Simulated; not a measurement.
Run report: Al8N7, nudged elastic band (part 1 of 4)

System: Al8N7 (defect cell, 15 atoms in the cell).
Method: DFT PBE, scalar-relativistic, plane waves, PAW, PAW set soft_1, spin-polarised.

The structure derives from an entry of the Crystallography Open Database. It belongs to a series of runs on one base structure; here: band between the two ends.

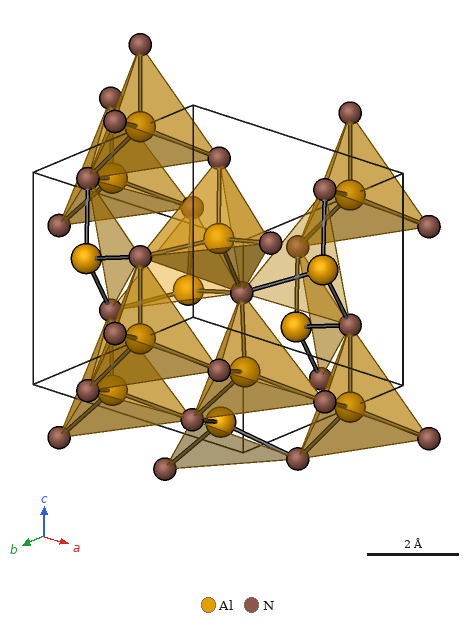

Figure 1. The input geometry (polyhedral view of the cell of the calculation, seen at an oblique angle; polyhedra are completed across the faces of the cell). An atom can appear more than once, as a periodic image.

Input:
```yaml
crystal:
  lattice:
    - [-3.081, -5.336449, 0.0]
    - [4.6215, -2.668224, 0.0]
    - [0.0, 0.0, 5.031]
  atoms:
    - { symbol: Al, position: [0.50008003, 0.33311255, 0.00904389] }
    - { symbol: Al, position: [0.50332255, 0.68992617, 0.50817497] }
    - { symbol: "N", position: [0.49935134, 0.35116223, 0.38736486] }
    - { symbol: "N", position: [0.50437425, 0.66672207, 0.89052727] }
    - { symbol: Al, position: [0.24922947, 0.83283263, -0.00013881] }
    - { symbol: Al, position: [0.25128547, 0.16856407, 0.50524831] }
    - { symbol: "N", position: [0.24509481, 0.83657481, 0.37675612] }
    - { symbol: "N", position: [0.25095923, 0.16695253, 0.88329264] }
    - { symbol: Al, position: [-0.00109297, 0.32919438, 0.00231026] }
    - { symbol: Al, position: [-0.00485144, 0.66146725, 0.4844662] }
    - { symbol: "N", position: [-0.00891108, 0.31878169, 0.38273916] }
    - { symbol: "N", position: [0.00234523, 0.66063779, 0.86401082] }
    - { symbol: Al, position: [0.75989988, 0.82445637, 0.01159801] }
    - { symbol: Al, position: [0.73488944, 0.15344043, 0.50834675] }
    - { symbol: "N", position: [0.74892437, 0.15888165, 0.89243435] }
magnetization:
  spin_polarized: true
basis:
  ecutwfc: 420.0
kpoints:
  mp_grid: { grid: [2, 2, 2] }
hamiltonian:
  xc: pbe
  pseudopotentials: { kind: paw, paw: { folder: soft_1 } }
scf:
  occupations: { method: gaussian, width: 0.05 }
  lower_state_search: "off"
neb:
  images: 7
  f_tol: 0.03
  initial_path: idpp
  max_iterations: 25
  final_atoms:
    - { symbol: Al, position: [0.49781323, 0.33059501, 0.00312899] }
    - { symbol: Al, position: [0.49982931, 0.66617182, 0.4977249] }
    - { symbol: "N", position: [0.49802208, 0.33210537, 0.38124687] }
    - { symbol: "N", position: [0.50394059, 0.6626279, 0.87463952] }
    - { symbol: Al, position: [0.24581384, 0.80909701, 0.00593094] }
    - { symbol: Al, position: [0.24891079, 0.16595582, 0.50697986] }
    - { symbol: "N", position: [0.24459113, 0.83223404, 0.3883289] }
    - { symbol: "N", position: [0.2497101, 0.1478025, 0.88544293] }
    - { symbol: Al, position: [0.01414145, 0.34546504, 0.00627699] }
    - { symbol: Al, position: [-0.01105242, 0.67437738, 0.50927881] }
    - { symbol: "N", position: [3.649e-05, 0.3400184, 0.39026379] }
    - { symbol: "N", position: [-0.25337953, 0.83851529, 1.36169342] }
    - { symbol: Al, position: [0.75368646, 0.83796479, -0.01776651] }
    - { symbol: Al, position: [0.75000723, 0.16993011, 0.5001981] }
    - { symbol: "N", position: [0.75792922, 0.18047282, 0.8806325] }
  order_check: true
```

Hardware: 1 thread of Arm Neoverse V1, 24 GiB of memory available, shared host.

Launched with:
```bash
dft run input.yaml --threads 1 --pin off --max-ram 3072MiB --backend cpu --events-out ev --progress --plain --runs-dir out
```

Output:
```
Warning: neb: disabling space-group detection — the band's intermediate images generally break the endpoint symmetry, so no spatial operation reduces the k-mesh or symmetrises the density, except that a semilocal band can use its path's symmetry ahead of convergence; time reversal is kept, so that k and −k are solved as one point where they differ and the mesh holds both, and exact exchange and, on two spinor components, a DFT+U term hold to it where the run has them: on two components no moment then forms, and a state that bears one, which a typed moment (crystal.atoms[].spin; refused beside efield: under a hybrid functional) reaches, can lie lower, under hf by electronvolts; crystal.symmetry.detect: false (a key that needs symmetry detection or time reversal refuses this as the deck is read) with time_reversal: false beside it drops time reversal too
Engine: dft, aarch64-unknown-linux-gnu
Pseudopotentials: kind: paw
Pseudopotential: Al, paw, valence charge 3, recommended cutoff 420 eV (normal), [file]
Pseudopotential: N, paw, valence charge 5, recommended cutoff 420 eV (normal), [file]
Functional definition: PBE
  parameter kappa = 0.804
  parameter beta = 0.06672455060314922
  exchange = pbe_x(kappa = kappa, mu = beta*pi^2/3)
  correlation = pbe_c(beta = beta)
NEB image 0
Crystal: 15 atoms, lattice volume = 165.435 Å³
Basis set: ecut = 420 eV, 3221 PW (Γ), exchange–correlation on 90×72×72 points (8 copies of the dense FFT grid, shifted against one another)
Bands: 45, of which v1, the nominal top of the filled ones, is band 30 counted from 1 (29 counted from 0)
Symmetry: 1 space group operations
k-points: 8
Non-local potential: Al, projectors of the file, l = 0: 2, l = 1: 2, l = 2: 1
Non-local potential: N, projectors of the file, l = 0: 2, l = 1: 2, l = 2: 1
PAW form: soft (Blöchl's): semilocal exchange-correlation on the pseudo side does not see the compensation charge
PAW one-centre angular grid: Al, 110 points (default); XC on 64 Gauss nodes
PAW one-centre angular grid: N, 110 points (default); XC on 64 Gauss nodes
Initial density: superposition of atomic densities (chi_scale 0.1, normalization cell, long waves kept (reshape's long-wave potential 0.13 eV rms))
Initial wavefunctions: pseudopotential atomic-orbital guess
Functional: x = pbe(κ = 0.804, μ = 0.2195149727645171), c = pbe(β = 0.06672455060314922)
SCF iter   1: F=—  HF=-7013.855621 eV  |F-HF|=—  |Δ(HF+E_count)|=         —  Δρ=6.35e-2 (↑6.35e-2 ↓6.35e-2)  dr2=3.31e1  dr2_m=0.00e0  M=0.000 μB ∫|m|=0.000 μB  β_m=0.30  ethr=3.10e-3  ⟨swp⟩=6.0  Hψ=1604  notcnv=0  defer=14
preconditioner: auto → Resta (q_TF=auto, 2.298 Å⁻¹)  ε∞=3.7  [insulator: Δε(μ)=0.277 eV  Ē_g=13.517 eV  σ=0.050 eV  W_gap=1.00  n_scr=28 (ndim 8)  ℏωp=22.2 eV  f_vac=0.000  D(μ)=0.00/eV (n_scr^D=0)  ε∞_Penn≈3.7]
spin=Collinear: Resta preconditioning applied to the charge; magnetization (m = ρ↑ − ρ↓) channel mixes plain (no charge-response kernel on spin).
SCF iter   2: F=—  HF=-7006.363630 eV  |F-HF|=—  |Δ(HF+E_count)|=    7.49e0  Δρ=2.94e-2 (↑2.94e-2 ↓2.94e-2)  dr2=7.13e0  dr2_m=0.00e0  M=0.000 μB ∫|m|=0.000 μB  β_m=0.42  ethr=3.10e-3  ⟨swp⟩=3.0  Hψ=764  notcnv=0  defer=68
SCF iter   3: F=—  HF=-7004.525318 eV  |F-HF|=—  |Δ(HF+E_count)|=    1.84e0  Δρ=1.32e-2 (↑1.32e-2 ↓1.32e-2)  dr2=6.92e-1  dr2_m=0.00e0  M=0.000 μB ∫|m|=0.000 μB  β_m=0.70  ethr=3.10e-3  ⟨swp⟩=2.0  Hψ=702  notcnv=0  defer=68
SCF iter   4: F=—  HF=-7004.428562 eV  |F-HF|=—  |Δ(HF+E_count)|=   9.68e-2  Δρ=1.31e-3 (↑1.31e-3 ↓1.31e-3)  dr2=9.59e-3  dr2_m=0.00e0  M=0.000 μB ∫|m|=0.000 μB  β_m=0.74  ethr=1.17e-3  ⟨swp⟩=2.0  Hψ=347  notcnv=0  defer=68
SCF iter   5: F=—  HF=-7004.431307 eV  |F-HF|=—  |Δ(HF+E_count)|=   2.74e-3  Δρ=4.99e-4 (↑4.99e-4 ↓4.99e-4)  dr2=1.55e-3  dr2_m=0.00e0  M=0.000 μB ∫|m|=0.000 μB  β_m=0.75  ethr=1.63e-5  ⟨swp⟩=2.0  Hψ=507  notcnv=0  defer=68
SCF iter   6: F=—  HF=-7004.431620 eV  |F-HF|=—  |Δ(HF+E_count)|=   3.13e-4  Δρ=2.33e-4 (↑2.33e-4 ↓2.33e-4)  dr2=3.14e-4  dr2_m=0.00e0  M=0.000 μB ∫|m|=0.000 μB  β_m=0.76  ethr=2.64e-6  ⟨swp⟩=2.0  Hψ=511  notcnv=0  defer=68
SCF iter   7: F=—  HF=-7004.431677 eV  |F-HF|=—  |Δ(HF+E_count)|=   5.71e-5  Δρ=7.80e-5 (↑7.80e-5 ↓7.80e-5)  dr2=3.58e-5  dr2_m=0.00e0  M=0.000 μB ∫|m|=0.000 μB  β_m=0.88  ethr=5.32e-7  ⟨swp⟩=2.6  Hψ=529  notcnv=0  defer=68
SCF iter   8: F=—  HF=-7004.431692 eV  |F-HF|=—  |Δ(HF+E_count)|=   1.48e-5  Δρ=3.83e-5 (↑3.83e-5 ↓3.83e-5)  dr2=9.95e-6  dr2_m=0.00e0  M=0.000 μB ∫|m|=0.000 μB  β_m=0.69  ethr=6.06e-8  ⟨swp⟩=2.0  Hψ=592  notcnv=0  defer=68
SCF iter   9: F=—  HF=-7004.431691 eV  |F-HF|=—  |Δ(HF+E_count)|=   1.13e-6  Δρ=5.50e-6 (↑5.50e-6 ↓5.50e-6)  dr2=1.38e-7  dr2_m=0.00e0  M=0.000 μB ∫|m|=0.000 μB  β_m=0.84  ethr=1.69e-8  ⟨swp⟩=2.4  Hψ=476  notcnv=0  defer=68
SCF iter  10: F=-7004.431691 eV  HF=-7004.431691 eV  |F-HF|=3.71e-9  |Δ(HF+E_count)|=   5.27e-8  Δρ=1.10e-6 (↑1.10e-6 ↓1.10e-6)  dr2=7.74e-9  dr2_m=0.00e0  M=0.000 μB ∫|m|=0.000 μB  ethr=1.69e-10  ⟨swp⟩=3.0  Hψ=864  notcnv=0
SCF 1 converged in 10 iterations: F = -7004.431691 eV  dr2 = 7.74e-9
  greatest PAW one-centre occupation: 0.801 electrons in one spin orbital (limit 2), on the N atom at site 6 (counted from 0), in its partial waves of l = 0
NSCF: frozen V_eff on 8 k-points
NEB image 8
SCF iter   1: F=—  HF=-7013.860381 eV  |F-HF|=—  |Δ(HF+E_count)|=         —  Δρ=6.35e-2 (↑6.35e-2 ↓6.35e-2)  dr2=3.31e1  dr2_m=0.00e0  M=0.000 μB ∫|m|=0.000 μB  β_m=0.30  ethr=3.10e-3  ⟨swp⟩=6.0  Hψ=1607  notcnv=0  defer=17
preconditioner: auto → Resta (q_TF=auto, 2.298 Å⁻¹)  ε∞=3.7  [insulator: Δε(μ)=0.278 eV  Ē_g=13.518 eV  σ=0.050 eV  W_gap=1.00  n_scr=28 (ndim 8)  ℏωp=22.2 eV  f_vac=0.000  D(μ)=0.00/eV (n_scr^D=0)  ε∞_Penn≈3.7]
spin=Collinear: Resta preconditioning applied to the charge; magnetization (m = ρ↑ − ρ↓) channel mixes plain (no charge-response kernel on spin).
SCF iter   2: F=—  HF=-7006.364520 eV  |F-HF|=—  |Δ(HF+E_count)|=    7.50e0  Δρ=2.94e-2 (↑2.94e-2 ↓2.94e-2)  dr2=7.13e0  dr2_m=0.00e0  M=0.000 μB ∫|m|=0.000 μB  β_m=0.42  ethr=3.10e-3  ⟨swp⟩=3.0  Hψ=763  notcnv=0  defer=68
SCF iter   3: F=—  HF=-7004.525554 eV  |F-HF|=—  |Δ(HF+E_count)|=    1.84e0  Δρ=1.32e-2 (↑1.32e-2 ↓1.32e-2)  dr2=6.92e-1  dr2_m=0.00e0  M=0.000 μB ∫|m|=0.000 μB  β_m=0.70  ethr=3.10e-3  ⟨swp⟩=2.1  Hψ=704  notcnv=0  defer=68
SCF iter   4: F=—  HF=-7004.428729 eV  |F-HF|=—  |Δ(HF+E_count)|=   9.68e-2  Δρ=1.31e-3 (↑1.31e-3 ↓1.31e-3)  dr2=9.58e-3  dr2_m=0.00e0  M=0.000 μB ∫|m|=0.000 μB  β_m=0.74  ethr=1.17e-3  ⟨swp⟩=2.0  Hψ=347  notcnv=0  defer=68
SCF iter   5: F=—  HF=-7004.431482 eV  |F-HF|=—  |Δ(HF+E_count)|=   2.75e-3  Δρ=4.98e-4 (↑4.98e-4 ↓4.98e-4)  dr2=1.55e-3  dr2_m=0.00e0  M=0.000 μB ∫|m|=0.000 μB  β_m=0.75  ethr=1.62e-5  ⟨swp⟩=2.0  Hψ=507  notcnv=0  defer=68
SCF iter   6: F=—  HF=-7004.431795 eV  |F-HF|=—  |Δ(HF+E_count)|=   3.12e-4  Δρ=2.34e-4 (↑2.34e-4 ↓2.34e-4)  dr2=3.16e-4  dr2_m=0.00e0  M=0.000 μB ∫|m|=0.000 μB  β_m=0.75  ethr=2.63e-6  ⟨swp⟩=2.0  Hψ=510  notcnv=0  defer=68
SCF iter   7: F=—  HF=-7004.431850 eV  |F-HF|=—  |Δ(HF+E_count)|=   5.54e-5  Δρ=7.91e-5 (↑7.91e-5 ↓7.91e-5)  dr2=3.67e-5  dr2_m=0.00e0  M=0.000 μB ∫|m|=0.000 μB  β_m=0.88  ethr=5.36e-7  ⟨swp⟩=2.6  Hψ=533  notcnv=0  defer=68
SCF iter   8: F=—  HF=-7004.431604 eV  |F-HF|=—  |Δ(HF+E_count)|=   2.47e-4  Δρ=3.89e-5 (↑3.89e-5 ↓3.89e-5)  dr2=1.03e-5  dr2_m=0.00e0  M=0.000 μB ∫|m|=0.000 μB  β_m=0.69  ethr=6.23e-8  ⟨swp⟩=2.0  Hψ=592  notcnv=0  defer=68
SCF iter   9: F=—  HF=-7004.431602 eV  |F-HF|=—  |Δ(HF+E_count)|=   1.16e-6  Δρ=5.62e-6 (↑5.62e-6 ↓5.62e-6)  dr2=1.48e-7  dr2_m=0.00e0  M=0.000 μB ∫|m|=0.000 μB  β_m=0.84  ethr=1.74e-8  ⟨swp⟩=2.2  Hψ=511  notcnv=0  defer=68
SCF iter  10: F=-7004.431602 eV  HF=-7004.431602 eV  |F-HF|=3.56e-9  |Δ(HF+E_count)|=   5.32e-8  Δρ=1.05e-6 (↑1.05e-6 ↓1.05e-6)  dr2=7.42e-9  dr2_m=0.00e0  M=0.000 μB ∫|m|=0.000 μB  ethr=1.69e-10  ⟨swp⟩=3.0  Hψ=864  notcnv=0
SCF 2 converged in 10 iterations: F = -7004.431602 eV  dr2 = 7.42e-9
  greatest PAW one-centre occupation: 0.801 electrons in one spin orbital (limit 2), on the N atom at site 3 (counted from 0), in its partial waves of l = 0
NSCF: frozen V_eff on 8 k-points
NEB end point (image 0): max|allowed force component| = 4.135e-3 eV/Å (the criterion of neb.relax_end_points is 1.000e-2)
NEB end point (image 8): max|allowed force component| = 2.282e-2 eV/Å (the criterion of neb.relax_end_points is 1.000e-2)
NEB image 1
Initial density: superposition of atomic densities (chi_scale 0.1, normalization cell, long waves kept (reshape's long-wave potential 0.11 eV rms))
[...]
preconditioner: auto → Resta (q_TF=auto, 2.298 Å⁻¹)  ε∞=3.7  [insulator: Δε(μ)=0.052 eV  Ē_g=13.515 eV  σ=0.050 eV  W_gap=0.54  n_scr=28 (ndim 8)  ℏωp=22.2 eV  f_vac=0.000  D(μ)=4.39/eV (n_scr^D=28)  ε∞_Penn≈3.7]
spin=Collinear: Resta preconditioning applied to the charge; magnetization (m = ρ↑ − ρ↓) channel mixes plain (no charge-response kernel on spin).
  greatest PAW one-centre occupation: 0.802 electrons in one spin orbital (limit 2), on the N atom at site 6 (counted from 0), in its partial waves of l = 0
NEB image 2
Initial density: superposition of atomic densities (chi_scale 0.1, normalization cell, long waves kept (reshape's long-wave potential 0.10 eV rms))
preconditioner: auto → Resta (q_TF=auto, 2.298 Å⁻¹)  ε∞=3.7  [insulator: Δε(μ)=0.262 eV  Ē_g=13.467 eV  σ=0.050 eV  W_gap=1.00  n_scr=28 (ndim 8)  ℏωp=22.2 eV  f_vac=0.000  D(μ)=0.01/eV (n_scr^D=0)  ε∞_Penn≈3.7]
spin=Collinear: Resta preconditioning applied to the charge; magnetization (m = ρ↑ − ρ↓) channel mixes plain (no charge-response kernel on spin).
  greatest PAW one-centre occupation: 0.803 electrons in one spin orbital (limit 2), on the N atom at site 11 (counted from 0), in its partial waves of l = 0
NEB image 3
Initial density: superposition of atomic densities (chi_scale 0.1, normalization cell, long waves kept (reshape's long-wave potential 0.08 eV rms))
preconditioner: auto → Resta (q_TF=auto, 2.298 Å⁻¹)  ε∞=3.7  [insulator: Δε(μ)=0.103 eV  Ē_g=13.396 eV  σ=0.050 eV  W_gap=0.86  n_scr=28 (ndim 8)  ℏωp=22.2 eV  f_vac=0.000  D(μ)=1.94/eV (n_scr^D=6)  ε∞_Penn≈3.7]
spin=Collinear: Resta preconditioning applied to the charge; magnetization (m = ρ↑ − ρ↓) channel mixes plain (no charge-response kernel on spin).
  greatest PAW one-centre occupation: 0.815 electrons in one spin orbital (limit 2), on the N atom at site 11 (counted from 0), in its partial waves of l = 0
NEB image 4
Initial density: superposition of atomic densities (chi_scale 0.1, normalization cell, long waves kept (reshape's long-wave potential 0.07 eV rms))
preconditioner: auto → Resta (q_TF=auto, 2.298 Å⁻¹)  ε∞=3.8  [insulator: Δε(μ)=0.220 eV  Ē_g=13.339 eV  σ=0.050 eV  W_gap=1.00  n_scr=28 (ndim 8)  ℏωp=22.2 eV  f_vac=0.000  D(μ)=0.04/eV (n_scr^D=0)  ε∞_Penn≈3.8]
spin=Collinear: Resta preconditioning applied to the charge; magnetization (m = ρ↑ − ρ↓) channel mixes plain (no charge-response kernel on spin).
  greatest PAW one-centre occupation: 0.822 electrons in one spin orbital (limit 2), on the N atom at site 11 (counted from 0), in its partial waves of l = 0
NEB image 5
preconditioner: auto → Resta (q_TF=auto, 2.298 Å⁻¹)  ε∞=3.8  [insulator: Δε(μ)=0.089 eV  Ē_g=13.320 eV  σ=0.050 eV  W_gap=0.79  n_scr=28 (ndim 8)  ℏωp=22.2 eV  f_vac=0.000  D(μ)=2.54/eV (n_scr^D=14)  ε∞_Penn≈3.8]
spin=Collinear: Resta preconditioning applied to the charge; magnetization (m = ρ↑ − ρ↓) channel mixes plain (no charge-response kernel on spin).
  greatest PAW one-centre occupation: 0.821 electrons in one spin orbital (limit 2), on the N atom at site 11 (counted from 0), in its partial waves of l = 0
NEB image 6
Initial density: superposition of atomic densities (chi_scale 0.1, normalization cell, long waves kept (reshape's long-wave potential 0.09 eV rms))
preconditioner: auto → Resta (q_TF=auto, 2.298 Å⁻¹)  ε∞=3.8  [insulator: Δε(μ)=0.174 eV  Ē_g=13.337 eV  σ=0.050 eV  W_gap=0.99  n_scr=28 (ndim 8)  ℏωp=22.2 eV  f_vac=0.000  D(μ)=0.28/eV (n_scr^D=0)  ε∞_Penn≈3.8]
spin=Collinear: Resta preconditioning applied to the charge; magnetization (m = ρ↑ − ρ↓) channel mixes plain (no charge-response kernel on spin).
  greatest PAW one-centre occupation: 0.809 electrons in one spin orbital (limit 2), on the N atom at site 11 (counted from 0), in its partial waves of l = 0
NEB image 7
Initial density: superposition of atomic densities (chi_scale 0.1, normalization cell, long waves kept (reshape's long-wave potential 0.12 eV rms))
preconditioner: auto → Resta (q_TF=auto, 2.298 Å⁻¹)  ε∞=3.7  [insulator: Δε(μ)=0.346 eV  Ē_g=13.426 eV  σ=0.050 eV  W_gap=1.00  n_scr=28 (ndim 8)  ℏωp=22.2 eV  f_vac=0.000  D(μ)=0.00/eV (n_scr^D=0)  ε∞_Penn≈3.7]
spin=Collinear: Resta preconditioning applied to the charge; magnetization (m = ρ↑ − ρ↓) channel mixes plain (no charge-response kernel on spin).
  greatest PAW one-centre occupation: 0.802 electrons in one spin orbital (limit 2), on the N atom at site 3 (counted from 0), in its partial waves of l = 0
NEB iter   1: max|band force component| = 7.015e0 eV/Å  barrier→ = 5.1792 eV  barrier← = 5.1791 eV  Δτ_max = 0.1890 Å  (96 SCF iters)
  M     (μB):  +0.0000  +0.0000  +0.0000  +0.0000  +0.0000  +0.0000  +0.0000  +0.0000  +0.0000
  M_abs (μB):   0.0000   0.0000   0.0000   0.0000   0.0000   0.0000   0.0000   0.0000   0.0000
```

Timing: the PBE path search behind this (15 atoms in its input) took 7 min on one thread of Arm Neoverse V1. The machine was shared, so the time is rough. The program was a development build.
